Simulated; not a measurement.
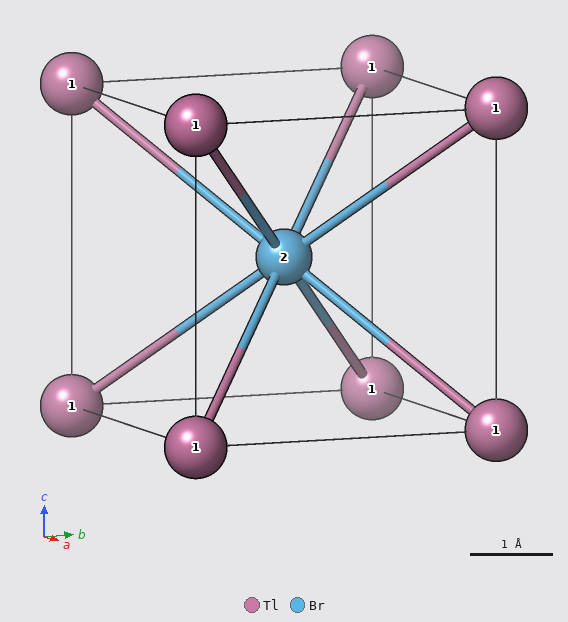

Fig. 1: The input geometry (ball-and-stick view of the cell of the calculation, seen slightly off an axis; atoms are numbered from 1 in the order of the input).

Single-point calculation of TlBr

TlBr (2 atoms in the cell), computed with DFT, r2SCAN, PAW with the program's default frozen-core files, scalar-relativistic; levels and slopes on a fine mesh, independent-particle optical spectra, no spin polarisation.

The structure derives from an entry of the Crystallography Open Database. It belongs to a series of runs on one base structure; here: PAW files in place of LAPW. Figures and captions count atoms from 1; the log counts them from 0 in places.

The input
```yaml
crystal:
  lattice:
    - [3.99646195932, 0.0, 0.0]
    - [0.0, 3.99646195932, 0.0]
    - [0.0, 0.0, 3.99646195932]
  atoms:
    - { symbol: Tl, position: [0.0, 0.0, 0.0] }
    - { symbol: Br, position: [0.5, 0.5, 0.5] }
kpoints:
  mp_grid: { grid: [6, 6, 6] }
scf:
  occupations: { method: fixed }
hamiltonian:
  xc: r2scan
  pseudopotentials: { kind: paw }
output:
  forces: true
  stress: true
  eigenvalues: true
  eigenstates:
    nscf_kmesh: { grid: [10, 10, 10] }
    de_dk: true
    e_range: [-9, 12.32873251138]
  optics:
    e_range: [0, 30]
    de: 0.2
    sigma: 0.2
    bands: { spectra_wanted_up_to: 30 }
    nscf_kmesh: { grid: [10, 10, 10] }
checkpoint:
  write: ck
  write_wavefunctions: false
```

Run on 1 thread of Arm Neoverse V2, 24 GiB of memory available, shared host.

Launched with:
```bash
dft run input.yaml --threads 1 --pin off --max-ram 3072MiB --backend cpu --events-out ev --progress --plain --runs-dir out
```

Output
```
Engine: dft, aarch64-unknown-linux-gnu
Pseudopotentials: kind: paw
Pseudopotential: Tl, paw, valence charge 13, recommended cutoff 500 eV (meta_gga), Tl.paw
Pseudopotential: Br, paw, valence charge 7, recommended cutoff 500 eV (meta_gga), Br.paw
Functional definition: r2SCAN
  parameter k0 = 0.174
  parameter k1 = 0.065
  parameter a1 = 4.9479
  exchange = r2scan_x(k0 = k0, k1 = k1, a1 = a1)
  correlation = r2scan_c
Crystal: 2 atoms, lattice volume = 63.830 Å³
Basis set: ecut = 500 eV, 1647 PW (Γ), exchange–correlation on 120×120×120 points (64 copies of the dense FFT grid, shifted against one another)
Bands: 14, of which v1, the nominal top of the filled ones, is band 10 counted from 1 (9 counted from 0)
Symmetry: 48 space group operations
Space group: Pm-3m (ITA 221), of the structure as read, at distance tolerance 4.0e-5 Å
k-points: 20 of 216
Non-local potential: Tl, projectors of the file, l = 0: 2, l = 1: 2, l = 2: 2, l = 3: 1
Non-local potential: Br, projectors of the file, l = 0: 2, l = 1: 2, l = 2: 2
PAW form: soft (Blöchl's): semilocal exchange-correlation on the pseudo side does not see the compensation charge
PAW frozen core: Tl, regenerated for the run's functional (the file was generated under x = pbe(κ = 0.804, μ = 0.2195149727645171), c = pbe(β = 0.06672455060314922))
PAW frozen core: Br, regenerated for the run's functional (the file was generated under x = pbe(κ = 0.804, μ = 0.2195149727645171), c = pbe(β = 0.06672455060314922))
PAW one-centre angular grid: Tl, 590 points (default); XC on 160 Gauss nodes
PAW one-centre angular grid: Br, 302 points (default); XC on 160 Gauss nodes
Initial density: superposition of atomic densities (neutral atoms: chi_scale 0, normalization atom), corrected by the library's trained network
Initial wavefunctions: pseudopotential atomic-orbital guess
Functional: x = r2scan, c = r2scan; τ floored in thin density (d = 2e-4 eV/Å³)
SCF iter   1: F=—  HF=-14253.391816 eV  |F-HF|=—  |Δ(HF+E_count)|=         —  Δρ=5.85e-3  dr2=2.14e-2  dr2_τ=3.86e-3  ethr=1.77e-3  ⟨swp⟩=5.0  Hψ=1380  notcnv=0  defer=32
preconditioner: auto → Resta (q_TF=auto, 2.248 Å⁻¹)  ε∞=3.3  [insulator: Δε(μ)=2.372 eV  Ē_g=13.828 eV  n_scr=18 (ndim 8)  ℏωp=20.8 eV  f_vac=0.000  ε∞_Penn≈3.3]
SCF iter   2: F=—  HF=-14253.386169 eV  |F-HF|=—  |Δ(HF+E_count)|=   5.65e-3  Δρ=1.94e-3  dr2=2.69e-3  dr2_τ=3.35e-4  ethr=1.07e-4  ⟨swp⟩=2.1  Hψ=657  notcnv=0  defer=35
SCF iter   3: F=—  HF=-14253.385707 eV  |F-HF|=—  |Δ(HF+E_count)|=   4.63e-4  Δρ=4.16e-4  dr2=1.40e-4  dr2_τ=7.20e-6  ethr=1.34e-5  ⟨swp⟩=2.0  Hψ=505  notcnv=0  defer=35
SCF iter   4: F=—  HF=-14253.385748 eV  |F-HF|=—  |Δ(HF+E_count)|=   4.14e-5  Δρ=9.47e-5  dr2=4.36e-6  dr2_τ=5.68e-7  ethr=6.98e-7  ⟨swp⟩=2.3  Hψ=488  notcnv=0  defer=33
SCF iter   5: F=—  HF=-14253.385731 eV  |F-HF|=—  |Δ(HF+E_count)|=   1.75e-5  Δρ=1.76e-5  dr2=2.29e-7  dr2_τ=1.55e-8  ethr=2.18e-8  ⟨swp⟩=2.0  Hψ=472  notcnv=0  defer=7
SCF iter   6: F=—  HF=-14253.385743 eV  |F-HF|=—  |Δ(HF+E_count)|=   1.25e-5  Δρ=3.90e-6  dr2=1.12e-8  dr2_τ=7.64e-10  ethr=1.14e-9  ⟨swp⟩=2.0  Hψ=478  notcnv=0  defer=1
SCF iter   7: F=—  HF=-14253.385743 eV  |F-HF|=—  |Δ(HF+E_count)|=   5.05e-9  Δρ=7.48e-7  dr2=2.79e-10  dr2_τ=4.00e-11  ethr=5.60e-11  ⟨swp⟩=2.0  Hψ=475  notcnv=0  defer=1
SCF iter   8: F=—  HF=-14253.385743 eV  |F-HF|=—  |Δ(HF+E_count)|=  4.69e-10  Δρ=1.28e-7  dr2=1.06e-11  dr2_τ=1.54e-12  ethr=1.40e-12  ⟨swp⟩=2.0  Hψ=480  notcnv=0  defer=1
SCF iter   9: F=-14253.385743 eV  HF=-14253.385743 eV  |F-HF|=3.64e-12  |Δ(HF+E_count)|=  1.09e-11  Δρ=1.48e-8  dr2=1.56e-13  dr2_τ=5.13e-15  ethr=1.00e-12  ⟨swp⟩=7.8  Hψ=1621  notcnv=0
SCF 1 converged in 9 iterations: F = -14253.385743 eV  dr2 = 1.56e-13
  greatest PAW one-centre occupation: 0.965 electrons in one spin orbital (limit 2), on the Tl atom at site 0 (counted from 0), in its partial waves of l = 2
NSCF: frozen V_eff on 56 k-points
Optics k sum: 0 of 56 k-points
Optics k sum: 3 of 56 k-points
Optics k sum: 6 of 56 k-points
Optics k sum: 9 of 56 k-points
Optics k sum: 12 of 56 k-points
Optics k sum: 14 of 56 k-points
Optics k sum: 17 of 56 k-points
Optics k sum: 20 of 56 k-points
Optics k sum: 23 of 56 k-points
Optics k sum: 26 of 56 k-points
Optics k sum: 28 of 56 k-points
Optics k sum: 31 of 56 k-points
Optics k sum: 34 of 56 k-points
Optics k sum: 37 of 56 k-points
Optics k sum: 40 of 56 k-points
Optics k sum: 42 of 56 k-points
Optics k sum: 45 of 56 k-points
Optics k sum: 48 of 56 k-points
Optics k sum: 51 of 56 k-points
Optics k sum: 54 of 56 k-points
Optics k sum: 56 of 56 k-points
Optics k sum: 0 of 56 k-points
Optics k sum: 3 of 56 k-points
Optics k sum: 6 of 56 k-points
Optics k sum: 9 of 56 k-points
Optics k sum: 12 of 56 k-points
Optics k sum: 14 of 56 k-points
Optics k sum: 17 of 56 k-points
Optics k sum: 20 of 56 k-points
Optics k sum: 23 of 56 k-points
Optics k sum: 26 of 56 k-points
Optics k sum: 28 of 56 k-points
Optics k sum: 31 of 56 k-points
Optics k sum: 34 of 56 k-points
Optics k sum: 37 of 56 k-points
Optics k sum: 40 of 56 k-points
Optics k sum: 42 of 56 k-points
Optics k sum: 45 of 56 k-points
Optics k sum: 48 of 56 k-points
Optics k sum: 51 of 56 k-points
Optics k sum: 54 of 56 k-points
Optics k sum: 56 of 56 k-points
NSCF: frozen V_eff on 56 k-points
output.optics: what the bands over the 58 summed would add to eps1, eps2 and the energy-loss function is held between a lower and an upper bound (5 Lanczos steps). eps1, eps2 and their loss function (loss_summed_bands) are given on every row as the summed bands alone make them. Along an axis, on a row where the two bounds hold the loss function to about 1 % of the greater of itself and 0.5 % of |1/eps|, its cell (loss_completed) is given, with the completed eps1 and eps2 that it is formed of (a cell that is left empty reads nan in the table and null in the record). The two bounds hold it so along every axis on all 151 rows up to 30.000 eV. The run works to bound the rows up to 30.000 eV and no higher ones: a peak of the loss function over that energy may be left empty with no warning. To have the run work for it, set output.optics.bands.spectra_wanted_up_to to a higher energy. perfect_screening_sum, loss_f_sum_n_eff and, beside carriers, perfect_screening_limit are those of loss_summed_bands: over the bounded function the two sums would run over rows that are not all bounded, and lack what the bands left out lay past the top of the energy grid. Bounded is said of the bands left out alone, which are those that the basis at basis.ecutwfc holds: it says nothing of that cutoff, of the k-point mesh, of what the sum inside its cells errs by (eps2_relative_error), of the factors of all_electron_strengths, nor of how far the SCF is converged. The bands left out are taken at the k-points, and what their mean over the points' cells stands off that by is in neither bound: the run's estimate of it, which the test of a row counts in, is 0.01 % of |eps| at the most among the values given; where the mean stood off by over 0.5 % the points' spread read 0.1 to 3 times that
SCF converged after 9 iterations
Free energy (F): -14253.385743 eV
Harris-Foulkes:  -14253.385743 eV  (|F-HF|=3.64e-12)
Internal energy: -14253.385743 eV  (E = F + TS)
E sigma→0 (E₀):  -14253.385743 eV
Fermi energy:    4.683583 eV
--- Per-component energies (eV) ---
  E_band       = -55.245202
  E_kinetic    = 466.051955
  E_local      = -1233.896853  (includes V_loc(G=0)·N_el)
  E_nonlocal   = 388.040854
  E_hartree    = 432.396630
  E_xc         = -470.185757
  E_vxc        = -271.909795  (∫ρ·V_xc dr)
  E_paw        = -12459.420084  (= ΣΔE_a)
  E_vpaw       = -286.151094  (= ΣTr[D̂ρ^β])
  E_aug_tail   = 0.000016  (compensation charges beyond the density's cutoff)
  E_vtau       = 17.826460  (kinetic-family band-sum trace: ∫τ·v_τ [+ j·A + Jᵃ·Aᵃ] dr)
  E_ewald      = -1377.254072
  E_core_change = 0.881567  (= ΣΔE_core)
  E_smearing   = -0.000000  (= −TS)
  E_closure    = 0.000000  (closes the sum)
  Σ components = -14253.385743   (vs F -14253.385743, Δ=0.00e0)
--- Forces (eV/Å), atoms counted from 1 ---
  atom   1  Tl    -0.00000000     0.00000000    -0.00000000
  atom   2  Br     0.00000000    -0.00000000    -0.00000000
  max |Σ_I F_I| component: 1.22e-29 eV/Å
--- Stress (GPa, compression-positive) ---
        0.008458       0.000000       0.000000
        0.000000       0.008458      -0.000000
        0.000000      -0.000000       0.008458
  P = ⅓ Tr σ = 0.0085 GPa (0.085 kbar)
--- Band table (eV; the first three rows and the last of 20) ---
  k-point 0: bands = ["-9.4681", "-5.7858", "-5.7858", "-5.6106", "-5.6106", "-5.6106", "0.1288", "3.3744", "3.3744", "3.3744", "12.2550", "12.2550", "12.3707", "12.3707"]
  k-point 1: bands = ["-9.4124", "-5.7834", "-5.7539", "-5.6250", "-5.6250", "-5.6093", "-0.1224", "3.4850", "3.4850", "3.5587", "10.3355", "11.9986", "11.9986", "12.4331"]
  k-point 2: bands = ["-9.2957", "-5.7788", "-5.6919", "-5.6533", "-5.6533", "-5.6068", "-0.5998", "3.7234", "3.7234", "4.1365", "8.1523", "11.2714", "11.2714", "12.9137"]
  k-point 19: bands = ["-8.9313", "-5.7363", "-5.7363", "-5.7363", "-5.5649", "-5.5649", "1.9595", "2.7406", "2.7406", "2.7406", "7.2431", "7.2431", "7.2431", "18.3312"]
--- Fermi surface from the table of eigenstates not read: on its mesh, or on one of the eight of every second point, the electrons fill whole bands (an insulator's do; a metal wants a denser output.eigenstates.nscf_kmesh) ---
```

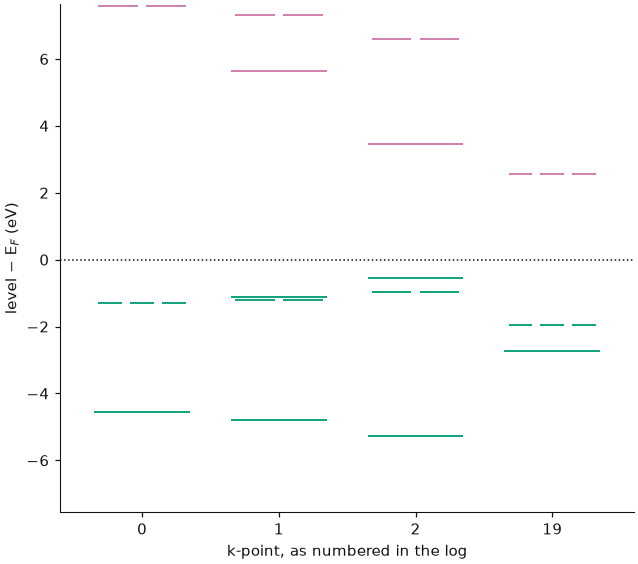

Fig. 2: Kohn–Sham levels near the Fermi level (dotted) at the few k-points that the log prints; levels within 0.02 eV of each other stand side by side. Among these points the highest filled and lowest empty levels are 3.11 eV apart; the gap on the full mesh, 2.33 eV, has an edge at a point that isn't printed.

Key numbers

```tsv
quantity	value
outcome	converged
space group (tolerance 0.01 Å)	Pm-3m (221)
electrons treated	20
free energy	−14253.3857 eV
Fermi energy	4.684 eV
gap on the k-point mesh	2.33 eV
pressure	0.01 GPa
largest force (length of the vector)	under 0.001 eV/Å
wall time	68 s
peak memory	0.77 GiB
```

Remarks

Spin–orbit coupling is left out, which matters for Tl.
